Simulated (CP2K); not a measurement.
System: SiOs, space group Pm-3m (No. 221).

The given structure:
```
CELL_PARAMETERS angstrom
2.93779 0.00000 0.00000
0.00000 2.93779 0.00000
0.00000 0.00000 2.93779
ATOMIC_POSITIONS crystal
Os 0.00000 0.00000 0.00000
Si 0.50000 0.50000 0.50000
```

How it was computed, with CP2K 2026.2: DFT in Gaussian orbitals with a plane-wave density, no spin polarisation; energies at scaled volumes of the given cell, shape and fractions fixed, counted from the fit's minimum, third-order Birch-Murnaghan fit. Level: PBE.

k mesh 9×9×9; occupations Fermi–Dirac; smearing width 0.05 eV; potentials GTH PBE with UZH TZVP basis; density cutoff 6123 eV; program settings ngrids 5, basis sets Os TZVP-MOLOPT-PBE-GTH-q16, basis sets Si TZVP-MOLOPT-PBE-GTH-q4, cutoff ry 450 Ry, rel cutoff ry 60 Ry.

Describe the result: the energy and pressure against volume. The volume takes the values 11.92, 12.17, 12.42, 12.68, 12.93, 13.18, 13.44 Å³/atom.

A third-order Birch–Murnaghan fit gives V0 = 12.91 Å³/atom, B0 = 287 GPa and B′ = 5.0. The energy is 80.93 meV/atom at volume 11.92 Å³/atom and 17.67 meV/atom at 13.44 Å³/atom; the lowest computed point is at volume 12.93 Å³/atom (0.03 meV/atom). The pressure falls from 28.15 GPa at volume 11.92 Å³/atom to −10.37 GPa at 13.44 Å³/atom, and changes sign near 12.91 Å³/atom.

| volume (Å³/atom) | energy (meV/atom) | pressure (GPa) |
| --- | --- | --- |
| 11.92 | 80.93 | 28.15 |
| 12.17 | 43.15 | 19.75 |
| 12.42 | 17.95 | 12.23 |
| 12.68 | 3.99 | 5.53 |
| 12.93 | 0.03 | −0.41 |
| 13.18 | 4.92 | −5.67 |
| 13.44 | 17.67 | −10.37 |

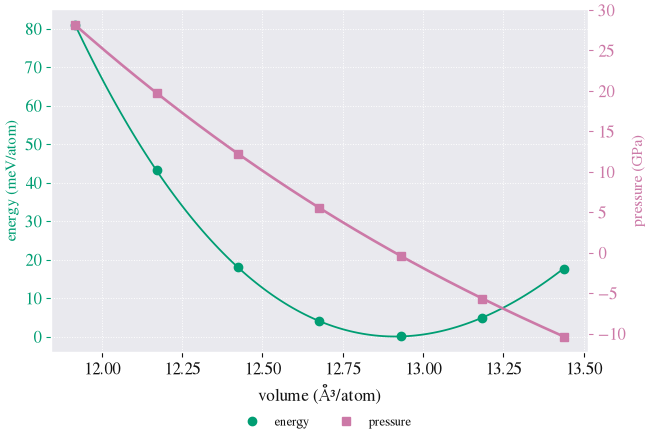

Timing: the PBE equation of state behind this (2 atoms in its input) needed 5.4 min of wall time on one thread of Arm Neoverse V2. The host was shared with other jobs, which can slow a run.
